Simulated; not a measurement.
# AlFH4O4Si: a spread of methods and bases

Aim: run AlFH4O4Si under a spread of inputs, and see what each costs and gives.

Method: the settings change from run to run; program: unnamed code, Gaussian basis.

### Step 1. The molecule

The geometry comes from an earlier relaxation with PBE0-D4 in a triple-zeta def2 set; it is a stationary point, not always the lowest conformer.

SMILES `O[Si](O)(O)[O][AlH][F]`, 11 atoms, charge 0, spin multiplicity 1.

Atoms are counted from 1 here; the program's logs count them from 0.

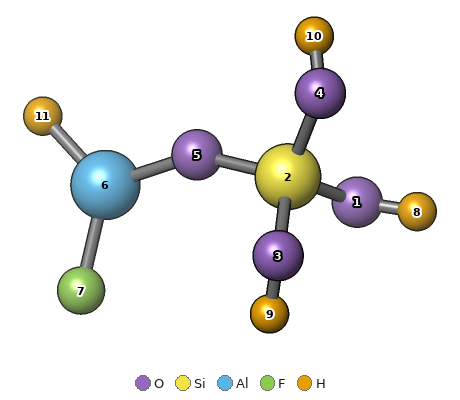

The structure; oxygen purple, silicon yellow, aluminium blue, fluorine green, hydrogen amber; atoms are numbered from 1 in the order of the file.

Geometry (Å):

```xyz
11

O    -1.4185    0.5868   -1.1086
Si   -0.7731    0.0694    0.3057
O    -0.5716    1.2901    1.3665
O    -1.7402   -0.9643    1.1090
O     0.6163   -0.6381   -0.1231
Al    2.2170   -0.5856   -0.6114
F     2.9756    0.8750   -0.6535
H    -2.3005    0.9588   -1.0646
H    -0.1584    2.0876    1.0337
H    -1.7831   -1.8613    0.7776
H     3.0018   -1.8756   -1.0104
```

### Step 2. wB97X-V/6-31++G**

Options: a point charge of 0.50 e beside it, the search for lower states set to full.

File in.yaml:

```yaml
crystal:
  periodic: [false, false, false]
  atoms:
    - {symbol: O, position_ang: [-1.418480, 0.586822, -1.108637]}
    - {symbol: Si, position_ang: [-0.773056, 0.069422, 0.305666]}
    - {symbol: O, position_ang: [-0.571583, 1.290131, 1.366537]}
    - {symbol: O, position_ang: [-1.740198, -0.964305, 1.108965]}
    - {symbol: O, position_ang: [0.616346, -0.638111, -0.123127]}
    - {symbol: Al, position_ang: [2.216960, -0.585566, -0.611433]}
    - {symbol: F, position_ang: [2.975577, 0.874953, -0.653527]}
    - {symbol: H, position_ang: [-2.300517, 0.958825, -1.064622]}
    - {symbol: H, position_ang: [-0.158390, 2.087554, 1.033739]}
    - {symbol: H, position_ang: [-1.783106, -1.861333, 0.777565]}
    - {symbol: H, position_ang: [3.001848, -1.875592, -1.010428]}
basis:
  gaussian: {orbitals: "6-31++G**", point_charges: [{charge: 0.50, position_ang: [7.083, -0.564, -0.936]}]}
hamiltonian: {xc: {name: wB97X-V}}
scf: {lower_state_search: full}
output: {forces: true}
```

Command:

```bash
$ dft run in.yaml --threads 2 --pin off --events-out ev --progress --plain --max-ram 32768MiB --backend cpu
```

Output (excerpt; [...] marks lines left out):

```text
Functional definition: wB97X-V
  name "wB97X-V"
  cite "Mardirossian & Head-Gordon, Phys. Chem. Chem. Phys. 16, 9904 (2014) doi:10.1039/C3CP54374A"
  cite "Becke, J. Chem. Phys. 107, 8554 (1997) doi:10.1063/1.475007"
  cite "Vydrov & Van Voorhis, J. Chem. Phys. 133, 244103 (2010) doi:10.1063/1.3521275"
[...]
      + integral(e_c_pw_opposite_spin*poly(b97_u_opposite, cos0, cos1)) + vv10(b, c)
1480 factors; their error is unknown
385 factors; integrals over basis functions are off by at most 2.1e-5 eV
[...]
mean field -25447.39249485 eV, -935.1744253237 hartree, gradient 1.5e-5 eV, S^2 0.000000; 0 other end points of the search recorded, 0 dependent functions left out
[...]
reference -25447.39249031 eV, -935.1744251568 hartree; 36, 36 occupied and 129, 129 virtual orbitals, 1480 factors
Total energy: -25447.39249031 eV, -935.1744251568 hartree
Atom 0 at    -1.418480     0.586822    -1.108637 Å, force     0.013609     0.113606    -0.455948 eV/Å
Atom 1 at    -0.773056     0.069422     0.305666 Å, force    -0.341675     0.046728     0.121779 eV/Å
Atom 2 at    -0.571583     1.290131     1.366537 Å, force     0.080049     0.270539     0.369895 eV/Å
Atom 3 at    -1.740198    -0.964305     1.108965 Å, force    -0.241631    -0.194857     0.288071 eV/Å
Atom 4 at     0.616346    -0.638111    -0.123127 Å, force     0.283615    -0.326617    -0.049159 eV/Å
Atom 5 at     2.216960    -0.585566    -0.611433 Å, force    -0.196676    -0.690446    -0.126321 eV/Å
Atom 6 at     2.975577     0.874953    -0.653527 Å, force     0.537636     0.651454    -0.028533 eV/Å
Atom 7 at    -2.300517     0.958825    -1.064622 Å, force    -0.231412     0.099423    -0.052330 eV/Å
Atom 8 at    -0.158390     2.087554     1.033739 Å, force     0.062602     0.248995    -0.020084 eV/Å
Atom 9 at    -1.783106    -1.861333     0.777565 Å, force    -0.073897    -0.247551    -0.040474 eV/Å
Atom 10 at     3.001848    -1.875592    -1.010428 Å, force     0.125672     0.005999    -0.001898 eV/Å
Dipole moment:    -0.224311    -0.173858    -0.256463 e Å
```

It took 14 s on 2 threads of AMD EPYC 7R13, shared host; peak memory 0.71 GiB.

Largest force 0.845 eV/Å, dipole 1.84 D.

### Step 3. wB97/x2c-TZVPPall

Options: multiplicity 3, atoms shaken by 0.03 Å, the search for lower states set to light.

File in.yaml:

```yaml
crystal:
  periodic: [false, false, false]
  atoms:
    - {symbol: O, position_ang: [-1.434149, 0.538587, -1.095561]}
    - {symbol: Si, position_ang: [-0.829707, 0.067012, 0.283300]}
    - {symbol: O, position_ang: [-0.566351, 1.260587, 1.380995]}
    - {symbol: O, position_ang: [-1.736188, -0.976467, 1.042102]}
    - {symbol: O, position_ang: [0.569139, -0.611028, -0.056285]}
    - {symbol: Al, position_ang: [2.189711, -0.613617, -0.654560]}
    - {symbol: F, position_ang: [3.020190, 0.868817, -0.743394]}
    - {symbol: H, position_ang: [-2.268764, 0.958718, -1.059208]}
    - {symbol: H, position_ang: [-0.143399, 2.093465, 1.034902]}
    - {symbol: H, position_ang: [-1.769217, -1.888801, 0.809175]}
    - {symbol: H, position_ang: [2.939786, -1.837526, -0.965922]}
basis:
  gaussian: {orbitals: x2c-TZVPPall}
magnetization: {spin_polarized: true, initial_magnetization: 2}
hamiltonian: {xc: {name: wB97}}
scf: {lower_state_search: light}
output: {forces: true}
```

Command:

```bash
$ dft run in.yaml --threads 2 --pin off --events-out ev --progress --plain --max-ram 32768MiB --backend cuda --devices 0, --max-vram 18GiB
```

Output (excerpt; [...] marks lines left out):

```text
Functional definition: wB97
  name "wB97"
  cite "Chai & Head-Gordon, J. Chem. Phys. 128, 084106 (2008) doi:10.1063/1.2834918"
  cite "Becke, J. Chem. Phys. 107, 8554 (1997) doi:10.1063/1.475007"
[...]
  # The coefficients of nought are those of the uniform gas.
[...]
      + integral(e_c_pw_opposite_spin*poly(b97_u_opposite, 1, cos1, cos2, cos3, cos4))
1565 factors; their error is unknown
490 factors; integrals over basis functions are off by at most 2.6e-5 eV
[...]
mean field -25486.46117379 eV, -936.6101727931 hartree, gradient 1.1e-5 eV, S^2 2.010594; 6 other end points of the search recorded, 0 dependent functions left out
[...]
reference -25486.46116797 eV, -936.6101725790 hartree; 37, 35 occupied and 258, 260 virtual orbitals, 1565 factors
Total energy: -25486.46116797 eV, -936.6101725790 hartree
Relativity: scalar
[...]
Atom 1 at    -0.829707     0.067012     0.283300 Å, force     0.814449     0.462447     1.330022 eV/Å
Atom 2 at    -0.566351     1.260587     1.380995 Å, force     0.652524     1.602447    -0.859773 eV/Å
Atom 3 at    -1.736188    -0.976467     1.042102 Å, force    -1.344208    -0.536889     1.253765 eV/Å
Atom 4 at     0.569139    -0.611028    -0.056285 Å, force     2.488175    -0.782408     0.218908 eV/Å
Atom 5 at     2.189711    -0.613617    -0.654560 Å, force    -2.911308     4.404394    -1.364179 eV/Å
Atom 6 at     3.020190     0.868817    -0.743394 Å, force     0.137835    -0.769685     0.690470 eV/Å
Atom 7 at    -2.268764     0.958718    -1.059208 Å, force    -1.178240     0.587965    -0.224481 eV/Å
Atom 8 at    -0.143399     2.093465     1.034902 Å, force    -0.779045    -1.527667     0.649780 eV/Å
Atom 9 at    -1.769217    -1.888801     0.809175 Å, force    -0.020087    -0.586793    -0.182068 eV/Å
Atom 10 at     2.939786    -1.837526    -0.965922 Å, force     2.014687    -3.272346     0.091396 eV/Å
Dipole moment:    -0.176179    -0.358435     0.146915 e Å
```

Wall time 12 s (1 × H100 (card shared with other runs) with 2 threads of AMD EPYC 7R13, shared host); peak host memory 1.1 GiB.

Largest force 5.453 eV/Å, dipole 2.04 D, ⟨S²⟩ 2.011.

### Step 4. PBE-QIDH/aug-pcseg-2

This run has a point charge of -1.00 e beside it.

File in.yaml:

```yaml
crystal:
  periodic: [false, false, false]
  atoms:
    - {symbol: O, position_ang: [-1.418480, 0.586822, -1.108637]}
    - {symbol: Si, position_ang: [-0.773056, 0.069422, 0.305666]}
    - {symbol: O, position_ang: [-0.571583, 1.290131, 1.366537]}
    - {symbol: O, position_ang: [-1.740198, -0.964305, 1.108965]}
    - {symbol: O, position_ang: [0.616346, -0.638111, -0.123127]}
    - {symbol: Al, position_ang: [2.216960, -0.585566, -0.611433]}
    - {symbol: F, position_ang: [2.975577, 0.874953, -0.653527]}
    - {symbol: H, position_ang: [-2.300517, 0.958825, -1.064622]}
    - {symbol: H, position_ang: [-0.158390, 2.087554, 1.033739]}
    - {symbol: H, position_ang: [-1.783106, -1.861333, 0.777565]}
    - {symbol: H, position_ang: [3.001848, -1.875592, -1.010428]}
basis:
  gaussian: {orbitals: aug-pcseg-2, point_charges: [{charge: -1.00, position_ang: [6.363, 0.055, 0.731]}]}
hamiltonian: {xc: {name: PBE-QIDH}}
```

Same command.

Output (excerpt; [...] marks lines left out):

```text
Functional definition: PBE-QIDH
  name "PBE-QIDH"
  cite "Brémond, Sancho-García, Pérez-Jiménez & Adamo, J. Chem. Phys. 141, 031101 (2014) doi:10.1063/1.4890314"
  cite "Perdew, Burke & Ernzerhof, Phys. Rev. Lett. 77, 3865 (1996) doi:10.1103/PhysRevLett.77.3865"
[...]
2693 factors; integrals over basis functions are off by at most 9.5e-4 eV
[...]
mean field -25422.15673990 eV, -934.2470284344 hartree, gradient 2.4e-6 eV, S^2 0.000000; 0 other end points of the search recorded, 0 dependent functions left out
15 core orbitals not correlated: weight in the atoms' cores, before any rotation towards them, 1.000 or more for the frozen orbitals, at most 0.000 for the correlated occupied ones
reference -25422.15676466 eV, -934.2470293446 hartree; 21, 21 occupied and 386, 386 virtual orbitals, 2693 factors
second order -41.77680178 eV of doubles, -0.00000000 eV of singles
Total energy: -25436.08236526 eV, -934.7587857273 hartree
```

Wall time 7 s (1 × H100 (card shared with other runs) with 2 threads of AMD EPYC 7R13, shared host); peak host memory 2.5 GiB.

### Step 5. RPA/pcseg-2

Set apart from the defaults: relativity set to none.

in.yaml, as its differences from that of step 4:

```diff
@@ -15,3 +15,4 @@
 basis:
-  gaussian: {orbitals: aug-pcseg-2, point_charges: [{charge: -1.00, position_ang: [6.363, 0.055, 0.731]}]}
-hamiltonian: {xc: {name: PBE-QIDH}}
+  gaussian: {orbitals: pcseg-2}
+hamiltonian: {xc: {name: PBE0}, pseudopotentials: {relativity: none}}
+correlation: {method: rpa}
```

The command is unchanged.

Output (excerpt; [...] marks lines left out):

```text
Functional definition: PBE0
  name "PBE0"
  cite "Adamo & Barone, J. Chem. Phys. 110, 6158 (1999) doi:10.1063/1.478522"
  cite "Perdew, Burke & Ernzerhof, Phys. Rev. Lett. 77, 3865 (1996) doi:10.1103/PhysRevLett.77.3865"
  parent pbe
[...]
1688 factors; integrals over basis functions are off by at most 1.2e-3 eV
[...]
mean field -25442.14094334 eV, -934.9814343652 hartree, gradient 8.1e-6 eV, S^2 0.000000; 0 other end points of the search recorded, 0 dependent functions left out
15 core orbitals not correlated: weight in the atoms' cores, before any rotation towards them, 1.000 or more for the frozen orbitals, at most 0.000 for the correlated occupied ones
reference -25377.26146410 eV, -932.5971574802 hartree; 21, 21 occupied and 238, 238 virtual orbitals, 1688 factors
Total energy: -25429.13308446 eV, -934.5034043685 hartree
```

Run time: 12 s. Hardware: 1 × H100 (card shared with other runs) with 2 threads of AMD EPYC 7R13, shared host; peak host memory 1.2 GiB.

### Step 6. wB97M-V/def2-TZVP

Options: charge -1, multiplicity 2, coordinates scaled by 1.12.

File in.yaml:

```yaml
crystal:
  periodic: [false, false, false]
  atoms:
    - {symbol: O, position_ang: [-1.588697, 0.657241, -1.241674]}
    - {symbol: Si, position_ang: [-0.865823, 0.077752, 0.342346]}
    - {symbol: O, position_ang: [-0.640173, 1.444947, 1.530521]}
    - {symbol: O, position_ang: [-1.949022, -1.080022, 1.242041]}
    - {symbol: O, position_ang: [0.690308, -0.714685, -0.137902]}
    - {symbol: Al, position_ang: [2.482995, -0.655834, -0.684805]}
    - {symbol: F, position_ang: [3.332646, 0.979947, -0.731950]}
    - {symbol: H, position_ang: [-2.576579, 1.073884, -1.192377]}
    - {symbol: H, position_ang: [-0.177397, 2.338061, 1.157788]}
    - {symbol: H, position_ang: [-1.997079, -2.084693, 0.870873]}
    - {symbol: H, position_ang: [3.362069, -2.100664, -1.131680]}
basis:
  gaussian: {orbitals: def2-TZVP}
total_charge: -1
magnetization: {spin_polarized: true, initial_magnetization: 1}
hamiltonian: {xc: {name: wB97M-V}}
```

Command:

```bash
$ dft run in.yaml --threads 2 --pin off --events-out ev --progress --plain --max-ram 32768MiB --backend cpu
```

Output (excerpt; [...] marks lines left out):

```text
Functional definition: wB97M-V
  name "wB97M-V"
  cite "Mardirossian & Head-Gordon, J. Chem. Phys. 144, 214110 (2016) doi:10.1063/1.4952647"
  cite "Becke, J. Chem. Phys. 107, 8554 (1997) doi:10.1063/1.475007"
  cite "Vydrov & Van Voorhis, J. Chem. Phys. 133, 244103 (2010) doi:10.1063/1.3521275"
  # Of w^i u^j: cxij and so on, Table III.
[...]
  gx(w, u) = 1 - cx + cx01*u + cx10*w
  gss(w, u) = css00 + css04*u^4 + css10*w + css20*w^2 + css43*w^4*u^3
  gos(w, u) = cos00 + cos10*w + (cos20 + cos21*u)*w^2 + (cos60 + cos61*u)*w^6
[...]
      + integral(e_c_pw_mod_opposite_spin*gos(b97_w_opposite, b97_u_opposite)) + vv10(b, c)
1447 factors; their error is unknown
333 factors; integrals over basis functions are off by at most 1.6e-5 eV
[...]
mean field -25452.13885126 eV, -935.3488507045 hartree, gradient 1.8e-5 eV, S^2 0.754216; 4 other end points of the search recorded, 0 dependent functions left out
reference -25452.13891319 eV, -935.3488529804 hartree; 37, 36 occupied and 216, 217 virtual orbitals, 1447 factors
Total energy: -25452.13891319 eV, -935.3488529804 hartree
```

Run time: 53 s. Hardware: 2 threads of AMD EPYC 7R13, shared host; peak memory 1.4 GiB.

⟨S²⟩ 0.754.

(Part 1 of 2 ends here.)
